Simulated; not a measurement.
# CHSi (doublet): one geometry, many settings at scale of all distances = 1.987

What do other methods and options give for CHSi (doublet) at this geometry, and how long do they take?

Method: the settings change from run to run; program: unnamed code, Gaussian basis.

24 further runs of the same task are left out: 2 for a known fault of the program, 18 that didn't finish, 4 set aside as unsound or not needed.

### 1 The system

The geometry derives from a PBE0/def2-TZVP stationary point (not a proven minimum). All distances are scaled together.

3 atoms, charge 0, spin multiplicity 2.

Atoms are counted from 1 here; the program's logs count them from 0.

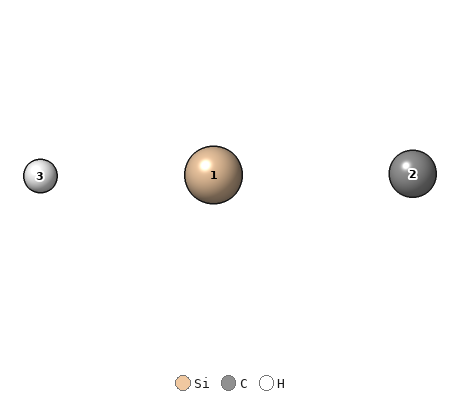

The structure; silicon light orange, carbon grey, hydrogen white; atoms are numbered from 1 in the order of the file.

### 2 HF/6-31G

File in.yaml:

```yaml
crystal:
  periodic: [false, false, false]
  atoms:
    - {symbol: Si, position_ang: [0.000000, 0.000000, 0.150175]}
    - {symbol: C, position_ang: [0.000000, 0.000000, -3.279923]}
    - {symbol: H, position_ang: [0.000000, 0.000000, 3.129748]}
basis:
  gaussian: {orbitals: 6-31G}
magnetization: {spin_polarized: true, initial_magnetization: 1}
hamiltonian: {xc: hf, pseudopotentials: {relativity: none}}
output: {forces: true, orbitals: {seedname: orbitals}}
```

Run with:

```
$ dft run in.yaml --threads 1 --pin off --events-out ev --progress --plain --max-ram 2393MiB
```

Output (excerpt; [...] marks lines left out):

```text
Functional definition: HF
  name "HF"
  cite "Fock, Z. Phys. 61, 126 (1930) doi:10.1007/BF01340294"
  parent pbe
[...]
299 factors; integrals over basis functions are off by at most 2.1e-4 eV
[...]
mean field -8898.32495387 eV, -327.0074105534 hartree, gradient 8.3e-7 eV, S^2 2.658310; 18 other end points of the search recorded, 0 dependent functions left out
[...]
reference -8898.32495387 eV, -327.0074105534 hartree; 11, 10 occupied and 13, 14 virtual orbitals, 299 factors
Total energy: -8898.32495387 eV, -327.0074105534 hartree
Atom 0 at     0.000000     0.000000     0.150175 Å, force     0.000000    -0.000000     0.237205 eV/Å
Atom 1 at     0.000000     0.000000    -3.279923 Å, force    -0.000000     0.000000    -0.039638 eV/Å
Atom 2 at     0.000000     0.000000     3.129748 Å, force     0.000000     0.000000    -0.197567 eV/Å
Dipole moment:    -0.000000    -0.000000     0.039805 e Å
```

It took 1.3 s on 1 thread of Arm Neoverse V1, shared host.

From the report: ⟨S²⟩ of the determinant 2.658 (pure doublet: 0.75). The determinant is far from a pure spin state, so its energy mixes those of several spin states (harmless only where they are near-degenerate, as at dissociation).

### 3 CCSD(T) on ROHF/cc-pVDZ

File in.yaml:

```yaml
crystal:
  periodic: [false, false, false]
  atoms:
    - {symbol: Si, position_ang: [0.000000, 0.000000, 0.150175]}
    - {symbol: C, position_ang: [0.000000, 0.000000, -3.279923]}
    - {symbol: H, position_ang: [0.000000, 0.000000, 3.129748]}
basis:
  gaussian: {orbitals: cc-pVDZ}
magnetization: {spin_polarized: false, initial_magnetization: 1}
correlation: {method: ccsd_t, electrons: valence, diis_vectors: 4}
scf: {lower_state_search: off}
```

Launched as before.

Output (excerpt; [...] marks lines left out):

```text
Functional definition: HF
  name "HF"
  cite "Fock, Z. Phys. 61, 126 (1930) doi:10.1007/BF01340294"
  parent pbe
[...]
362 factors; integrals over basis functions are off by at most 4.4e-4 eV
[...]
mean field -8895.02234636 eV, -326.8860419662 hartree, gradient 2.6e-6 eV, S^2 0.750000; 0 other end points of the search recorded, 0 dependent functions left out
6 core orbitals not correlated: weight in the atoms' cores, before any rotation towards them, 1.000 or more for the frozen orbitals, at most 0.000 for the correlated occupied ones
reference -8895.02234636 eV, -326.8860419662 hartree; 5, 4 occupied and 26, 27 virtual orbitals, 362 factors
second order -3.90148740 eV of doubles, -0.06696503 eV of singles
cycle   1  -4.98554022 eV  change    -1.1e0 eV  update   1.4e-1
[...]
cycle  37  -6.16390458 eV  change    9.1e-6 eV  update   5.9e-6
perturbative correction -0.31272715 eV, -0.0114925108 hartree
WARN: these amplitudes may be one of several solutions (largest doubles amplitude 0.38, level shift 0.19 eV)
Total energy: -8901.49897809 eV, -327.1240537921 hartree
Checks for a lower state left out: stability, starts, cluster_reference, orbital_swaps, neighbouring_geometries, increment
```

Run time: 0.72 s. Hardware: 1 thread of Arm Neoverse V1, shared host.

From the report: correlation -6.4766 eV; T1 0.090; largest double amplitude 0.38. The report flags that the cluster equations may have other roots.

### 4 MP2 on ROHF/6-31++G**

File in.yaml:

```yaml
crystal:
  periodic: [false, false, false]
  atoms:
    - {symbol: Si, position_ang: [0.000000, 0.000000, 0.150175]}
    - {symbol: C, position_ang: [0.000000, 0.000000, -3.279923]}
    - {symbol: H, position_ang: [0.000000, 0.000000, 3.129748]}
basis:
  gaussian: {orbitals: "6-31++G**", point_charges: [{charge: 1.00, position_ang: [4.581, -0.160, -0.938]}]}
magnetization: {spin_polarized: false, initial_magnetization: 1}
correlation: {method: mp2, electrons: outside_noble_gas}
```

Same command.

Output (excerpt; [...] marks lines left out):

```text
Functional definition: HF
  name "HF"
  cite "Fock, Z. Phys. 61, 126 (1930) doi:10.1007/BF01340294"
  parent pbe
[...]
411 factors; integrals over basis functions are off by at most 5.8e-4 eV
[...]
mean field -8895.08395456 eV, -326.8883060256 hartree, gradient 3.5e-6 eV, S^2 0.750000; 26 other end points of the search recorded, 0 dependent functions left out
[...]
unrestricted determinant -8898.75161365 eV, -327.0230900113 hartree, S^2 2.6718
6 core orbitals not correlated: weight in the atoms' cores, before any rotation towards them, 1.000 or more for the frozen orbitals, at most 0.000 for the correlated occupied ones
reference -8895.08395456 eV, -326.8883060256 hartree; 5, 4 occupied and 37, 38 virtual orbitals, 411 factors
second order -3.26817740 eV of doubles, -0.00085185 eV of singles
WARN: the method's energy lies above the unrestricted determinant's, so it is not that of the lowest state
Total energy: -8898.35298381 eV, -327.0084406346 hartree
```

Wall time 3.3 s (1 thread of Arm Neoverse V1, shared host).

The report marks this result as in doubt.

### 5 NEVPT2(7,5)/STO-3G

File in.yaml:

```yaml
crystal:
  periodic: [false, false, false]
  atoms:
    - {symbol: Si, position_ang: [0.000000, 0.000000, 0.150175]}
    - {symbol: C, position_ang: [0.000000, 0.000000, -3.279923]}
    - {symbol: H, position_ang: [0.000000, 0.000000, 3.129748]}
basis:
  gaussian: {orbitals: STO-3G}
magnetization: {spin_polarized: false, initial_magnetization: 1}
correlation: {method: sc_nevpt2, electrons: outside_noble_gas, active_space: {window: {electrons: 7, orbitals: 5}, states: [{multiplicity: 2, weights: [0.5, 0.5]}], root: 0}}
```

Same command.

Output (excerpt; [...] marks lines left out):

```text
Functional definition: HF
  name "HF"
  cite "Fock, Z. Phys. 61, 126 (1930) doi:10.1007/BF01340294"
  parent pbe
[...]
219 factors; integrals over basis functions are off by at most 2.7e-8 eV
[...]
mean field -8787.89339270 eV, -322.9491255337 hartree, gradient 6.2e-6 eV, S^2 0.750000; 25 other end points of the search recorded, 0 dependent functions left out
reference -8787.89339270 eV, -322.9491255337 hartree; 11, 10 occupied and 4, 5 virtual orbitals, 219 factors
state -8790.85170878 eV, -323.0578416443 hartree
state -8788.87988991 eV, -322.9853786373 hartree
state -8790.85170878 eV, -323.0578416443 hartree; corrected -8791.48608639 eV, -323.0811545917 hartree
state -8788.87988991 eV, -322.9853786373 hartree; corrected -8789.51016554 eV, -323.0085408398 hartree
state -8790.15188411 eV, -323.0321235619 hartree
state -8788.51490943 eV, -322.9719658521 hartree
state -8790.15188411 eV, -323.0321235619 hartree; corrected -8790.77528322 eV, -323.0550330569 hartree
state -8788.51490943 eV, -322.9719658521 hartree; corrected -8789.13754415 eV, -322.9948472561 hartree
state -8790.85170878 eV, -323.0578416443 hartree; corrected -8791.48608639 eV, -323.0811545917 hartree
state -8788.87988991 eV, -322.9853786373 hartree; corrected -8789.51016554 eV, -323.0085408398 hartree
state -8788.15011527 eV, -322.9585599140 hartree
state -8788.12606391 eV, -322.9576760429 hartree
state -8788.15011527 eV, -322.9585599140 hartree; corrected -8789.95484618 eV, -323.0248825517 hartree
state -8788.12606391 eV, -322.9576760429 hartree; corrected -8789.84288512 eV, -323.0207680587 hartree
state -8790.85170878 eV, -323.0578416443 hartree; corrected -8791.48608639 eV, -323.0811545917 hartree
state -8788.87988991 eV, -322.9853786373 hartree; corrected -8789.51016554 eV, -323.0085408398 hartree
[...]
WARN: 2 active orbitals are nearly empty or full. The corrections depend on them more than the energy does, and are more stable in an active space without them
Total energy: -8791.48608639 eV, -323.0811545917 hartree
```

Wall time 2.3 s (1 thread of Arm Neoverse V1, shared host).

From the report: 9 determinants; active occupations (of the averaged states) 2.00, 2.00, 1.00, 1.00, 1.00. The report marks this result as in doubt.

### 6 MRCISD+Q(1,3)/STO-3G

File in.yaml:

```yaml
crystal:
  periodic: [false, false, false]
  atoms:
    - {symbol: Si, position_ang: [0.000000, 0.000000, 0.150175]}
    - {symbol: C, position_ang: [0.000000, 0.000000, -3.279923]}
    - {symbol: H, position_ang: [0.000000, 0.000000, 3.129748]}
basis:
  gaussian: {orbitals: STO-3G}
magnetization: {spin_polarized: false, initial_magnetization: 1}
correlation: {method: fic_mrcisd_q, electrons: all, active_space: {window: {electrons: 1, orbitals: 3}}}
```

Same command.

Output:

```text
Functional definition: HF
  name "HF"
  cite "Fock, Z. Phys. 61, 126 (1930) doi:10.1007/BF01340294"
  parent pbe
  exchange = exact_x
  correlation = 0
162 factors; integrals over basis functions are off by at most 2.1e-5 eV
mean field evaluation 1: about -8776.2560 eV, gradient 1.8e1 eV
mean field evaluation 2: about -8776.2630 eV, gradient 1.8e1 eV
mean field evaluation 4: about -8779.4811 eV, gradient 1.5e1 eV
mean field evaluation 8: about -8786.3739 eV, gradient 2.8e0 eV
mean field evaluation 16: about -8786.4665 eV, gradient 2.7e-7 eV
mean field evaluation 32: about -8787.6527 eV, gradient 4.1e-6 eV
mean field evaluation 64: about -8787.8933 eV, gradient 1.5e-2 eV
mean field evaluation 96: about -8787.8934 eV, gradient 7.1e-3 eV
mean field evaluation 128: about -8787.8773 eV, gradient 8.7e-1 eV
mean field evaluation 160: about -8783.7013 eV, gradient 4.3e-3 eV
mean field evaluation 192: about -8787.6167 eV, gradient 3.2e-1 eV
mean field evaluation 224: about -8784.3472 eV, gradient 6.2e0 eV
mean field evaluation 256: about -8787.4638 eV, gradient 4.1e-3 eV
mean field evaluation 288: about -8786.4665 eV, gradient 7.8e-6 eV
mean field -8787.89335279 eV, -322.9491240670 hartree, gradient 5.6e-6 eV, S^2 0.750000; 25 other end points of the search recorded, 0 dependent functions left out
[... 1 line left out ...]
state -8787.89335279 eV, -322.9491240670 hartree
contracted CI cycle   1: correlation 0.00000000 eV, 0.0000000000 hartree, residual 7.59e0 eV
contracted CI cycle   2: correlation -1.78882806 eV, -0.0657382186 hartree, residual 3.30e0 eV
contracted CI cycle   3: correlation -1.87632628 eV, -0.0689537191 hartree, residual 8.71e-1 eV
contracted CI cycle   4: correlation -1.91331584 eV, -0.0703130603 hartree, residual 1.41e0 eV
contracted CI cycle   5: correlation -1.96306206 eV, -0.0721412002 hartree, residual 9.56e-1 eV
contracted CI cycle   6: correlation -1.99323267 eV, -0.0732499495 hartree, residual 8.60e-1 eV
contracted CI cycle   7: correlation -2.01275825 eV, -0.0739675014 hartree, residual 6.19e-1 eV
contracted CI cycle   8: correlation -2.09785843 eV, -0.0770948752 hartree, residual 4.38e0 eV
contracted CI cycle   9: correlation -1.97988206 eV, -0.0727593237 hartree, residual 6.92e-1 eV
contracted CI cycle  10: correlation -1.98558367 eV, -0.0729688541 hartree, residual 1.55e-1 eV
contracted CI cycle  11: correlation -1.98645818 eV, -0.0730009916 hartree, residual 1.28e-1 eV
contracted CI cycle  12: correlation -1.98756526 eV, -0.0730416759 hartree, residual 1.78e-1 eV
contracted CI cycle  13: correlation -1.98946498 eV, -0.0731114894 hartree, residual 1.85e-1 eV
contracted CI cycle  14: correlation -1.99023695 eV, -0.0731398589 hartree, residual 9.99e-2 eV
contracted CI cycle  15: correlation -1.99083334 eV, -0.0731617757 hartree, residual 1.67e-1 eV
contracted CI cycle  16: correlation -2.00050760 eV, -0.0735172984 hartree, residual 1.36e0 eV
contracted CI cycle  17: correlation -1.98809629 eV, -0.0730611911 hartree, residual 2.48e-1 eV
contracted CI cycle  18: correlation -1.98949249 eV, -0.0731125006 hartree, residual 1.43e-1 eV
contracted CI cycle  19: correlation -1.99026621 eV, -0.0731409340 hartree, residual 1.34e-1 eV
contracted CI cycle  20: correlation -1.99096704 eV, -0.0731666894 hartree, residual 1.21e-1 eV
contracted CI cycle  21: correlation -1.99139722 eV, -0.0731824980 hartree, residual 7.83e-2 eV
contracted CI cycle  22: correlation -1.99155484 eV, -0.0731882903 hartree, residual 4.81e-2 eV
contracted CI cycle  23: correlation -1.99173131 eV, -0.0731947755 hartree, residual 1.12e-1 eV
contracted CI cycle  24: correlation -1.99083168 eV, -0.0731617149 hartree, residual 2.16e-1 eV
contracted CI cycle  25: correlation -1.99133616 eV, -0.0731802540 hartree, residual 6.63e-2 eV
contracted CI cycle  26: correlation -1.99141602 eV, -0.0731831888 hartree, residual 2.84e-2 eV
contracted CI cycle  27: correlation -1.99144102 eV, -0.0731841077 hartree, residual 2.44e-2 eV
[... 610 lines left out ...]
contracted CI cycle 257: correlation -7.23140309 eV, -0.2657491618 hartree, residual 1.48e0 eV
contracted CI cycle 258: correlation 5.91901966 eV, 0.2175199605 hartree, residual 1.03e1 eV
contracted CI cycle 259: correlation -7.23140309 eV, -0.2657491618 hartree, residual 1.48e0 eV
contracted CI cycle 260: correlation 5.91901966 eV, 0.2175199605 hartree, residual 1.03e1 eV
contracted CI cycle 261: correlation -7.23140309 eV, -0.2657491618 hartree, residual 1.48e0 eV
contracted CI cycle 262: correlation 5.91901966 eV, 0.2175199605 hartree, residual 1.03e1 eV
contracted CI cycle 263: correlation -7.23140309 eV, -0.2657491618 hartree, residual 1.48e0 eV
contracted CI cycle 264: correlation 5.91901966 eV, 0.2175199605 hartree, residual 1.03e1 eV
contracted CI cycle 265: correlation -7.23140309 eV, -0.2657491618 hartree, residual 1.48e0 eV
contracted CI cycle 266: correlation 5.91901966 eV, 0.2175199605 hartree, residual 1.03e1 eV
contracted CI cycle 267: correlation -7.23140309 eV, -0.2657491618 hartree, residual 1.48e0 eV
contracted CI cycle 268: correlation 5.91901966 eV, 0.2175199605 hartree, residual 1.03e1 eV
contracted CI cycle 269: correlation -7.23140309 eV, -0.2657491618 hartree, residual 1.48e0 eV
contracted CI cycle 270: correlation 5.91901966 eV, 0.2175199605 hartree, residual 1.03e1 eV
contracted CI cycle 271: correlation -7.23140309 eV, -0.2657491618 hartree, residual 1.48e0 eV
contracted CI cycle 272: correlation 5.91901966 eV, 0.2175199605 hartree, residual 1.03e1 eV
contracted CI cycle 273: correlation -7.23140309 eV, -0.2657491618 hartree, residual 1.48e0 eV
contracted CI cycle 274: correlation 5.91901966 eV, 0.2175199605 hartree, residual 1.03e1 eV
contracted CI cycle 275: correlation -7.23140309 eV, -0.2657491618 hartree, residual 1.48e0 eV
contracted CI cycle 276: correlation 5.91901966 eV, 0.2175199605 hartree, residual 1.03e1 eV
contracted CI cycle 277: correlation -7.23140309 eV, -0.2657491618 hartree, residual 1.48e0 eV
contracted CI cycle 278: correlation 5.91901966 eV, 0.2175199605 hartree, residual 1.03e1 eV
contracted CI cycle 279: correlation -7.23140309 eV, -0.2657491618 hartree, residual 1.48e0 eV
contracted CI cycle 280: correlation 5.91901966 eV, 0.2175199605 hartree, residual 1.03e1 eV
contracted CI cycle 281: correlation -7.23140309 eV, -0.2657491618 hartree, residual 1.48e0 eV
contracted CI cycle 282: correlation 5.91901966 eV, 0.2175199605 hartree, residual 1.03e1 eV
contracted CI cycle 283: correlation -7.23140309 eV, -0.2657491618 hartree, residual 1.48e0 eV
contracted CI cycle 284: correlation 5.91901966 eV, 0.2175199605 hartree, residual 1.03e1 eV
contracted CI cycle 285: correlation -7.23140309 eV, -0.2657491618 hartree, residual 1.48e0 eV
contracted CI cycle 286: correlation 5.91901966 eV, 0.2175199605 hartree, residual 1.03e1 eV
contracted CI cycle 287: correlation -7.23140309 eV, -0.2657491618 hartree, residual 1.48e0 eV
contracted CI cycle 288: correlation 5.91901966 eV, 0.2175199605 hartree, residual 1.03e1 eV
contracted CI cycle 289: correlation -7.23140309 eV, -0.2657491618 hartree, residual 1.48e0 eV
contracted CI cycle 290: correlation 5.91901966 eV, 0.2175199605 hartree, residual 1.03e1 eV
contracted CI cycle 291: correlation -7.23140309 eV, -0.2657491618 hartree, residual 1.48e0 eV
contracted CI cycle 292: correlation 5.91901966 eV, 0.2175199605 hartree, residual 1.03e1 eV
contracted CI cycle 293: correlation -7.23140309 eV, -0.2657491618 hartree, residual 1.48e0 eV
contracted CI cycle 294: correlation 5.91901966 eV, 0.2175199605 hartree, residual 1.03e1 eV
contracted CI cycle 295: correlation -7.23140309 eV, -0.2657491618 hartree, residual 1.48e0 eV
contracted CI cycle 296: correlation 5.91901966 eV, 0.2175199605 hartree, residual 1.03e1 eV
contracted CI cycle 297: correlation -7.23140309 eV, -0.2657491618 hartree, residual 1.48e0 eV
contracted CI cycle 298: correlation 5.91901966 eV, 0.2175199605 hartree, residual 1.03e1 eV
contracted CI cycle 299: correlation -7.23140309 eV, -0.2657491618 hartree, residual 1.48e0 eV
contracted CI cycle 300: correlation 5.91901966 eV, 0.2175199605 hartree, residual 1.03e1 eV
state -8783.70161750 eV, -322.7950806363 hartree; corrected -8771.00354039 eV, -322.3284349097 hartree
state -8786.46649376 eV, -322.8966879649 hartree; corrected -8793.28906071 eV, -323.1474126757 hartree
the orbitals are reached from a further start. From the first start the search ends at -8787.89335279 eV, -322.9491240670 hartree
WARN: 2 active orbitals are nearly empty or full. The corrections depend on them more than the energy does, and are more stable in an active space without them
WARN: the results are in doubt because another end's mean lies 1.427 eV lower, and its corrected mean 3.058 eV higher
Total energy: -8793.28906071 eV, -323.1474126757 hartree
In doubt: another end's mean lies 1.427 eV lower, and its corrected mean 3.058 eV higher
```

It took 4.1 s on 1 thread of Arm Neoverse V1, shared host.

From the report: 1 determinant; active occupations 1.00, 0.00, 0.00. Mind the lines of doubt at the end of the log.

### 7 CASSCF(7,4)/6-31G

File in.yaml:

```yaml
crystal:
  periodic: [false, false, false]
  atoms:
    - {symbol: Si, position_ang: [0.000000, 0.000000, 0.150175]}
    - {symbol: C, position_ang: [0.000000, 0.000000, -3.279923]}
    - {symbol: H, position_ang: [0.000000, 0.000000, 3.129748]}
basis:
  gaussian: {orbitals: 6-31G, fitting: {mean_field: def2-universal-jkfit}}
magnetization: {spin_polarized: false, initial_magnetization: 1}
correlation: {active_space: {window: {electrons: 7, orbitals: 4}}}
accuracy: high
```

Same command.

Output (excerpt; [...] marks lines left out):

```text
Functional definition: HF
  name "HF"
  cite "Fock, Z. Phys. 61, 126 (1930) doi:10.1007/BF01340294"
  parent pbe
[...]
221 factors; integrals over basis functions are off by at most 1.7e-1 eV
[...]
mean field -8894.47171543 eV, -326.8658066525 hartree, gradient 3.0e-8 eV, S^2 0.750000; 31 other end points of the search recorded, 0 dependent functions left out
reference -8894.47171543 eV, -326.8658066525 hartree; 11, 10 occupied and 13, 14 virtual orbitals, 221 factors
state -8894.47171543 eV, -326.8658066525 hartree
Total energy: -8894.47171543 eV, -326.8658066525 hartree
```

Wall time 4 s (1 thread of Arm Neoverse V1, shared host).

From the report: 4 determinants; active occupations 2.00, 2.00, 2.00, 1.00. With so small a space the active step adds no correlation: the energy is the mean field's.

[end of part 1 of 2]
